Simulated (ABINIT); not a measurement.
**Ca2Sn (Fm-3m): G0W0 with and without spin-orbit coupling**

Aim: spinor G0W0 for Ca2Sn (Fm-3m) beside the scalar-relativistic result.

Main program and level: ABINIT 10.8.3; PBEsol and many-body steps on it, plane waves.

**1. The starting structure**

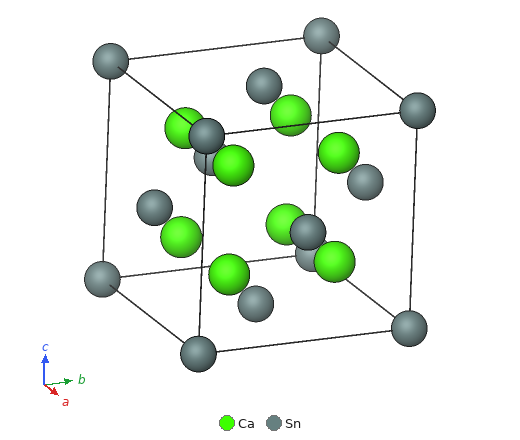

Start, viewed slightly off an axis; calcium green, tin teal. This picture shows the conventional cell, with its axes. Some periodic images of atoms are drawn too.

The cell and positions are those that the Materials Project relaxed with its own functionals (PBE, PBE+U or r2SCAN), kept fixed.

**2. Empty states on the mesh, 2×2×2 mesh, 76 bands**

This step: ABINIT 10.8.3; DFT, PBEsol, plane waves, norm-conserving pseudopotentials.

The sums over transitions need many empty states on a uniform mesh; this step solves for them.

Contents of run.abi:

```
acell 3*1.0 Angstrom
rprim 
  0.000000000000 3.780530860000 3.780530860000
  3.780530860000 0.000000000000 3.780530860000
  3.780530860000 3.780530860000 0.000000000000
ntypat 2
znucl 20 50
natom 3
typat 1 1 2
xred 
  0.750000000000 0.750000000000 0.750000000000
  0.250000000000 0.250000000000 0.250000000000
  0.000000000000 0.000000000000 0.000000000000
pp_dirpath "pseudos"
pseudos "Ca.upf, Sn.upf"
ecut 32
ngkpt 2 2 2
nshiftk 1
shiftk 0 0 0
kptopt 1
chksymbreak 0
iscf -2
irdden 1
istwfk *1
nband 76
nbdbuf 6
tolwfr 1e-09
nstep 60
prtvol 0
indata_prefix "in"
outdata_prefix "out"
tmpdata_prefix "tmp"
```

Run with:

```sh
$ OMP_NUM_THREADS=1 mpirun -n 4 abinit run.abi > log
```

Numbers of over 12 decimals in the logs are rounded to 6 here.

What it wrote:

```text
.Version 10.8.3 of ABINIT. v10.8.2 released Aug 2026.

 Symmetries : space group Fm -3 m (#225); Bravais cF (face-center cubic)
[... echo of the input left out ...]
== DATASET  1 ==================================================================
-   mpi_nproc: 4, omp_nthreads: 1 (-1 if OMP is not activated)
-    --> not optimal distribution: autoparal keyword recommended in input file <--

--- !DatasetInfo
iteration_state: {dtset: 1, }
dimensions: {natom: 3, nkpt: 3, mband: 76, nsppol: 1, nspinor: 1, nspden: 1, mpw: 6346, }
cutoff_energies: {ecut:  32.0, pawecutdg:  -1.0, }
[...]
0.97077    0.97077    0.97077    0.98061    0.98061    0.98061    1.01650    1.02381
   1.02381    1.04306    1.09031    1.09031    1.09031    1.17415    1.17415    1.17415
   1.17981    1.17981    1.17981    1.22236
 prteigrs : prtvol=0 or 1, do not print more k-points.

== END DATASET(S) ==============================================================
================================================================================

 -outvars: echo values of variables after computation  --------
            nband          76
             nkpt           3
          spgroup         225
 [... the other variables as echoed above ...]

 Calculation completed.
```

Wall time 15 s (4 MPI ranks of Arm Neoverse V2, shared host); peak memory 0.32 GiB; 58 s of CPU time.

This step gave:

```yaml
gap: 0.6313 eV
k_of_the_valence_top: 0.5, 0, 0
k_of_the_conduction_bottom: 0.5, 0.5, 0
least_direct_gap: 0.6953 eV
k_points_computed: 3
lowest_point_of_the_top_converged_band_above_the_valence_top: 28.51 eV
```

On this mesh the gap is 0.631 eV.

The density comes from a self-consistent run that is not shown.

**3. Screening, 2×2×2 mesh, 70 bands, screening to 98 eV**

The RPA dielectric matrix is built and inverted for each q.

This step: RPA screening on PBEsol, plane waves, norm-conserving pseudopotentials.

run.abi: that of step 2 with these lines changed.

```diff
@@ -21,10 +21,11 @@
 chksymbreak 0
-iscf -2
-irdden 1
 istwfk *1
-nband 76
-nbdbuf 6
-tolwfr 1e-09
-nstep 60
-prtvol 0
+occopt 1
+irdwfk 1
+optdriver 3
+nband 70
+ecuteps 3.6
+inclvkb 0
+awtr 1
+symchi 1
 indata_prefix "in"
```

What it wrote:

```text
.Version 10.8.3 of ABINIT. v10.8.2 released Aug 2026.

 Symmetries : space group Fm -3 m (#225); Bravais cF (face-center cubic)
[... echo of the input left out ...]
== DATASET  1 ==================================================================
-   mpi_nproc: 4, omp_nthreads: 1 (-1 if OMP is not activated)

--- !DatasetInfo
iteration_state: {dtset: 1, }
dimensions: {natom: 3, nkpt: 3, mband: 70, nsppol: 1, nspinor: 1, nspden: 1, mpw: 6346, }
cutoff_energies: {ecut:  32.0, pawecutdg:  -1.0, }
electrons: {nelect:   3.40000000E+01, charge:   0.00000000E+00, occopt:   1.00000000E+00, tsmear:   1.00000000E-02, }

 SCREENING: Calculation of the susceptibility and dielectric matrices

 Based on a program developped by R.W. Godby, V. Olevano, G. Onida, and L. Reining.
 Incorporated in ABINIT by V. Olevano, G.-M. Rignanese, and M. Torrent.
.Using double precision arithmetic ; gwpc =  8

[... cell and pseudopotentials left out ...]
--------------------------------------------------------------------------------

 ==== K-mesh for the wavefunctions ====
 Number of points in the irreducible wedge :     3
[... list of points left out ...]
 Together with 48 symmetry operations and time-reversal symmetry
 yields     8 points in the full Brillouin Zone.

 ==== Q-mesh for the screening function ====
 Number of points in the irreducible wedge :     3
[... list of points left out ...]
 Together with 48 symmetry operations and time-reversal symmetry
 yields     8 points in the full Brillouin Zone.

 setmesh: FFT mesh size selected  =    36x   36x   36
          total number of points  =        46656

 vcoul_init : cutoff-mode = AUXILIARY_FUNCTION
 q-points for optical limit:   1
     1)      0.000010    0.000020    0.000030

- screening: taking advantage of time-reversal symmetry
- Maximum band index for partially occupied states nbvw = 17
- Remaining bands to be divided among processors   nbcw = 53
- Number of bands treated by each node ~13

 Number of electrons calculated from density =   34.0000; Expected =   34.0000
 average of density, n =  0.046622
 r_s =    1.7236
 omega_plasma =   20.8282 [eV]

 calculating chi0 at frequencies [eV] :
  1    0.000000E+00    0.000000E+00
  2    0.000000E+00    2.082824E+01

--------------------------------------------------------------------------------
  q-point number  1        q = ( 0.000000, 0.000000, 0.000000) [r.l.u.]
--------------------------------------------------------------------------------
[... chi0 elements left out ...]
 For q-point:  0.000010 0.000020 0.000030
  dielectric constant =  33.8738
  dielectric constant without local fields =  43.3139

  Average fulfillment of the sum rule on Im[epsilon] for q-point    1 :     47.57  [%]
[... wings left out ...]
  q-point number  2        q = ( 0.500000, 0.000000, 0.000000) [r.l.u.]
--------------------------------------------------------------------------------
[... chi0 elements left out ...]
  Average fulfillment of the sum rule on Im[epsilon] for q-point    2 :     54.45  [%]

 [... 1 further q-points ...]
```

The job ended after 4 s (4 MPI ranks; peak memory 0.65 GiB; 16 s of CPU time).

Numbers from this step:

```yaml
eps_infinity_with_local_fields_on_this_mesh_along_the_program_s_q_direction: 33.87
the_same_without_local_fields: 43.31
plasma_frequency: 20.83 eV
plane_waves_in_the_screening_matrix: 259
```

Local fields lower ε∞ by 22 %. On a Γ-centred mesh this coarse the value itself is usually too large, while a short band sum pulls it down.

**4. Scalar-relativistic**

The self-energy is evaluated for the states that the input lists, and the levels follow from it, in one-shot runs by the linearised quasiparticle equation.

This step: G0W0 on PBEsol, plane waves, norm-conserving pseudopotentials.

run.abi: that of step 3 with these lines changed.

```diff
@@ -24,8 +24,19 @@
 irdwfk 1
-optdriver 3
+optdriver 4
 nband 70
+gwcalctyp 0
+ecutsigx 32
+symsigma 1
+nkptgw 3
+kptgw 
+  0.5000000000 0.0000000000 0.0000000000
+  0.5000000000 0.5000000000 0.0000000000
+  0.0000000000 0.0000000000 0.0000000000
+bdgw 
+  16 19
+  16 19
+  15 20
 ecuteps 3.6
-inclvkb 0
-awtr 1
-symchi 1
+irdscr 1
+ppmodel 1
 indata_prefix "in"
```

What it wrote:

```text
.Version 10.8.3 of ABINIT. v10.8.2 released Aug 2026.

 Symmetries : space group Fm -3 m (#225); Bravais cF (face-center cubic)
[... echo of the input left out ...]
== DATASET  1 ==================================================================
-   mpi_nproc: 4, omp_nthreads: 1 (-1 if OMP is not activated)

--- !DatasetInfo
iteration_state: {dtset: 1, }
dimensions: {natom: 3, nkpt: 3, mband: 70, nsppol: 1, nspinor: 1, nspden: 1, mpw: 6346, }
cutoff_energies: {ecut:  32.0, pawecutdg:  -1.0, }
electrons: {nelect:   3.40000000E+01, charge:   0.00000000E+00, occopt:   1.00000000E+00, tsmear:   1.00000000E-02, }

 SIGMA: Calculation of the GW corrections

 Based on a program developped by R.W. Godby, V. Olevano, G. Onida, and L. Reining.
 Incorporated in ABINIT by V. Olevano, G.-M. Rignanese, and M. Torrent.
.Using double precision arithmetic ; gwpc =  8

[... cell and pseudopotentials left out ...]
--------------------------------------------------------------------------------

 ==== K-mesh for the wavefunctions ====
 Number of points in the irreducible wedge :     3
[... list of points left out ...]
 Together with 48 symmetry operations and time-reversal symmetry
 yields     8 points in the full Brillouin Zone.

 ==== Q-mesh for screening function ====
 Number of points in the irreducible wedge :     3
[... list of points left out ...]
 Together with 48 symmetry operations and time-reversal symmetry
 yields     8 points in the full Brillouin Zone.

 vcoul_init : cutoff-mode = AUXILIARY_FUNCTION
 q-points for optical limit:   1
     1)      0.000010    0.000020    0.000030
 setmesh: FFT mesh size selected  =    54x   54x   54
          total number of points  =       157464

 Number of electrons calculated from density =   34.0000; Expected =   34.0000
 average of density, n =  0.046622
 r_s =    1.7236
 omega_plasma =   20.8282 [eV]

 === KS Band Gaps ===
  >>>> For spin  1
   Minimum direct gap =   0.6951 [eV], located at k-point      :   0.5000  0.5000  0.0000
   Fundamental gap    =   0.6314 [eV], Top of valence bands at :   0.5000  0.0000  0.0000
                                       Bottom of conduction at :   0.5000  0.5000  0.0000
 SIGMA fundamental parameters:
 PLASMON POLE MODEL  1
 number of plane-waves for SigmaX                 6231
 number of plane-waves for SigmaC and W            259
 number of plane-waves for wavefunctions          6231
 number of bands                                    70
 number of independent spin polarizations            1
 number of spinorial components                      1
 number of k-points in IBZ                           3
 number of q-points in IBZ                           3
 number of symmetry operations                      48
 number of k-points in BZ                            8
 number of q-points in BZ                            8
 number of frequencies for dSigma/dE                 9
 frequency step for dSigma/dE [eV]                0.25
 number of omega for Sigma on real axis              0
 max omega for Sigma on real axis  [eV]           0.00
 zcut for avoiding poles [eV]                     0.10

 EPSILON^-1 parameters (SCR file):
 dimension of the eps^-1 matrix on file            259
 dimension of the eps^-1 matrix used               259
 number of plane-waves for wavefunctions          6231
 number of bands                                    70
 number of q-points in IBZ                           3
 number of frequencies                               2
 number of real frequencies                          1
 number of imag frequencies                          1

 matrix elements of self-energy operator (all in [eV])

 Perturbative Calculation

--- !SelfEnergy_ee
iteration_state: {dtset: 1, }
kpoint     : [   0.500,    0.000,    0.000, ]
spin       : 1
KS_gap     :    2.299
QP_gap     :    3.312
Delta_QP_KS:    1.013
data: !SigmaeeData |
     Band     E0 <VxcDFT>   SigX SigC(E0)      Z dSigC/dE  Sig(E)    E-E0       E
       16   3.441 -10.359 -11.638   1.298   0.774  -0.291 -10.345   0.015   3.456
       17   3.441 -10.359 -11.638   1.298   0.774  -0.291 -10.345   0.015   3.456
       18   5.741 -10.260  -4.940  -3.968   0.760  -0.315  -9.232   1.028   6.768
       19   5.741 -10.260  -4.940  -3.968   0.760  -0.315  -9.232   1.028   6.768

--- !SelfEnergy_ee
iteration_state: {dtset: 1, }
kpoint     : [   0.500,    0.500,    0.000, ]
spin       : 1
KS_gap     :    0.695
QP_gap     :    1.409
Delta_QP_KS:    0.714
data: !SigmaeeData |
     Band     E0 <VxcDFT>   SigX SigC(E0)      Z dSigC/dE  Sig(E)    E-E0       E
       16   3.378  -9.815 -11.513   1.433   0.776  -0.288 -10.021  -0.205   3.172
       17   3.378  -9.815 -11.513   1.433   0.776  -0.288 -10.021  -0.205   3.172
[...]
--- !SelfEnergy_ee
iteration_state: {dtset: 1, }
kpoint     : [   0.000,    0.000,    0.000, ]
spin       : 1
KS_gap     :    1.830
QP_gap     :    2.171
Delta_QP_KS:    0.341
data: !SigmaeeData |
     Band     E0 <VxcDFT>   SigX SigC(E0)      Z dSigC/dE  Sig(E)    E-E0       E
[...]
18   5.065  -8.503  -4.506  -3.429   0.785  -0.274  -8.057   0.446   5.511
       19   5.329 -11.390  -5.593  -4.046   0.760  -0.315 -10.058   1.331   6.661
       20   5.329 -11.390  -5.593  -4.046   0.760  -0.315 -10.058   1.331   6.661

 New Fermi energy :        1.476797E-01 Ha ,    4.018570E+00 eV

 === QP Band Gaps ===
  >>>> For spin  1
   Minimum direct gap =   1.4090 [eV], located at k-point      :   0.5000  0.5000  0.0000
   Fundamental gap    =   1.1252 [eV], Top of valence bands at :   0.5000  0.0000  0.0000
                                       Bottom of conduction at :   0.5000  0.5000  0.0000

== END DATASET(S) ==============================================================
================================================================================

 -outvars: echo values of variables after computation  --------
           etotal      0.0000000000E+00
            nband          70
             nkpt           3
          spgroup         225
 [... the other variables as echoed above ...]

 Calculation completed.
```

Run time: 5.8 s. Hardware: 4 MPI ranks; peak memory 0.82 GiB.

Numbers from this step:

| Quantity | Value |
| --- | --- |
| G0W0 gap on the points computed | 1.125 eV |
| starting gap on the mesh | 0.6313 eV |
| k of the valence top | 0.5, 0, 0 |
| k of the conduction bottom | 0.5, 0.5, 0 |
| Z at the valence top | 0.774 |
| Z at the conduction bottom | 0.782 |
| least direct G0W0 gap on the computed points | 1.409 eV |

The gap on the mesh goes from 0.63 eV to 1.13 eV, a correction of +0.49 eV.

**5. Empty states on the mesh, 2×2×2 mesh, 154 bands**

This step: DFT, PBEsol with spin-orbit coupling, plane waves, norm-conserving pseudopotentials.

run.abi: that of step 4 with these lines changed.

```diff
@@ -16,2 +16,3 @@
 ecut 32
+nspinor 2
 ngkpt 2 2 2
@@ -21,22 +22,10 @@
 chksymbreak 0
+iscf -2
+irdden 1
 istwfk *1
-occopt 1
-irdwfk 1
-optdriver 4
-nband 70
-gwcalctyp 0
-ecutsigx 32
-symsigma 1
-nkptgw 3
-kptgw 
-  0.5000000000 0.0000000000 0.0000000000
-  0.5000000000 0.5000000000 0.0000000000
-  0.0000000000 0.0000000000 0.0000000000
-bdgw 
-  16 19
-  16 19
-  15 20
-ecuteps 3.6
-irdscr 1
-ppmodel 1
+nband 154
+nbdbuf 14
+tolwfr 1e-09
+nstep 60
+prtvol 0
 indata_prefix "in"
```

What it wrote:

```text
.Version 10.8.3 of ABINIT. v10.8.2 released Aug 2026.

 Symmetries : space group Fm -3 m (#225); Bravais cF (face-center cubic)
[... echo of the input left out ...]
== DATASET  1 ==================================================================
-   mpi_nproc: 4, omp_nthreads: 1 (-1 if OMP is not activated)
-    --> not optimal distribution: autoparal keyword recommended in input file <--

--- !DatasetInfo
iteration_state: {dtset: 1, }
dimensions: {natom: 3, nkpt: 3, mband: 154, nsppol: 1, nspinor: 2, nspden: 1, mpw: 6346, }
cutoff_energies: {ecut:  32.0, pawecutdg:  -1.0, }
[...]
1.09361    1.09361    1.17461    1.17461    1.17461    1.17461    1.17461    1.17461
   1.17954    1.17954    1.18002    1.18002    1.18002    1.18002    1.22256    1.22257
   1.22260    1.22414
 prteigrs : prtvol=0 or 1, do not print more k-points.

== END DATASET(S) ==============================================================
================================================================================

 -outvars: echo values of variables after computation  --------
            nband         154
             nkpt           3
          spgroup         225
 [... the other variables as echoed above ...]

 Calculation completed.
```

Run time: 87 s. Hardware: 4 MPI ranks; peak memory 0.46 GiB; 5.8 min of CPU time.

Numbers from this step:

```yaml
gap: 0.5186 eV
k_of_the_valence_top: 0.5, 0, 0
k_of_the_conduction_bottom: 0.5, 0.5, 0
least_direct_gap: 0.5935 eV
k_points_computed: 3
lowest_point_of_the_top_converged_band_above_the_valence_top: 28.41 eV
```

On this mesh the gap is 0.519 eV.

The density comes from a self-consistent run that is not shown, made with spin-orbit coupling and fully relativistic files.

**6. Screening, 2×2×2 mesh, 140 bands, screening to 98 eV**

This step: RPA screening on PBEsol with spin-orbit coupling, plane waves, norm-conserving pseudopotentials.

run.abi: that of step 5 with these lines changed.

```diff
@@ -22,10 +22,11 @@
 chksymbreak 0
-iscf -2
-irdden 1
 istwfk *1
-nband 154
-nbdbuf 14
-tolwfr 1e-09
-nstep 60
-prtvol 0
+occopt 1
+irdwfk 1
+optdriver 3
+nband 140
+ecuteps 3.6
+inclvkb 0
+awtr 1
+symchi 1
 indata_prefix "in"
```

What it wrote:

```text
.Version 10.8.3 of ABINIT. v10.8.2 released Aug 2026.

 Symmetries : space group Fm -3 m (#225); Bravais cF (face-center cubic)
[... echo of the input left out ...]
== DATASET  1 ==================================================================
-   mpi_nproc: 4, omp_nthreads: 1 (-1 if OMP is not activated)

--- !DatasetInfo
iteration_state: {dtset: 1, }
dimensions: {natom: 3, nkpt: 3, mband: 140, nsppol: 1, nspinor: 2, nspden: 1, mpw: 6346, }
cutoff_energies: {ecut:  32.0, pawecutdg:  -1.0, }
electrons: {nelect:   3.40000000E+01, charge:   0.00000000E+00, occopt:   1.00000000E+00, tsmear:   1.00000000E-02, }

 SCREENING: Calculation of the susceptibility and dielectric matrices

 Based on a program developped by R.W. Godby, V. Olevano, G. Onida, and L. Reining.
 Incorporated in ABINIT by V. Olevano, G.-M. Rignanese, and M. Torrent.
.Using double precision arithmetic ; gwpc =  8

[... cell and pseudopotentials left out ...]
--------------------------------------------------------------------------------

 ==== K-mesh for the wavefunctions ====
 Number of points in the irreducible wedge :     3
[... list of points left out ...]
 Together with 48 symmetry operations and time-reversal symmetry
 yields     8 points in the full Brillouin Zone.

 ==== Q-mesh for the screening function ====
 Number of points in the irreducible wedge :     3
[... list of points left out ...]
 Together with 48 symmetry operations and time-reversal symmetry
 yields     8 points in the full Brillouin Zone.

 setmesh: FFT mesh size selected  =    36x   36x   36
          total number of points  =        46656

 vcoul_init : cutoff-mode = AUXILIARY_FUNCTION
 q-points for optical limit:   1
     1)      0.000010    0.000020    0.000030

- screening: taking advantage of time-reversal symmetry
- Maximum band index for partially occupied states nbvw = 34
- Remaining bands to be divided among processors   nbcw = 106
- Number of bands treated by each node ~26

 Number of electrons calculated from density =   34.0000; Expected =   34.0000
 average of density, n =  0.046622
 r_s =    1.7236
 omega_plasma =   20.8282 [eV]

 calculating chi0 at frequencies [eV] :
  1    0.000000E+00    0.000000E+00
  2    0.000000E+00    2.082824E+01

--------------------------------------------------------------------------------
  q-point number  1        q = ( 0.000000, 0.000000, 0.000000) [r.l.u.]
--------------------------------------------------------------------------------
[... chi0 elements left out ...]
 For q-point:  0.000010 0.000020 0.000030
  dielectric constant =  36.7700
  dielectric constant without local fields =  46.9761

  Average fulfillment of the sum rule on Im[epsilon] for q-point    1 :     47.58  [%]
[... wings left out ...]
  q-point number  2        q = ( 0.500000, 0.000000, 0.000000) [r.l.u.]
--------------------------------------------------------------------------------
[... chi0 elements left out ...]
  Average fulfillment of the sum rule on Im[epsilon] for q-point    2 :     54.39  [%]

 [... 1 further q-points ...]
```

The job ended after 18 s (4 MPI ranks; peak memory 1.5 GiB).

This step gave:

```yaml
eps_infinity_with_local_fields_on_this_mesh_along_the_program_s_q_direction: 36.77
the_same_without_local_fields: 46.98
plasma_frequency: 20.83 eV
plane_waves_in_the_screening_matrix: 259
```

(Part 1 of 2 ends here.)

[Paths, hosts, dates, memory and timing lines, banners, echoed tables and standing remarks are left out of the program output.]

[Logs are printed without paths, hosts, clocks, repeated set-up lines and the standing remarks that a program may print on its own settings, such as how far it seeks lower states.]

[Runs of the session that timed out or met a known fault of the program may be left out.]

[Hosts, paths, dates, database ids (printed as entryN), source tags and the programs' standing remarks are cut or masked in the printed files.]

[G0W0 gaps are taken among the corrected bands and points alone; a level outside them can change the order at an edge.]

[Where the unnamed code stands beside ABINIT at settings called matched, ABINIT's density can come from a denser mesh and the files from another edition; pairs whose starting gaps differed by over 0.03 eV were left out, so agreement reads better than it is.]
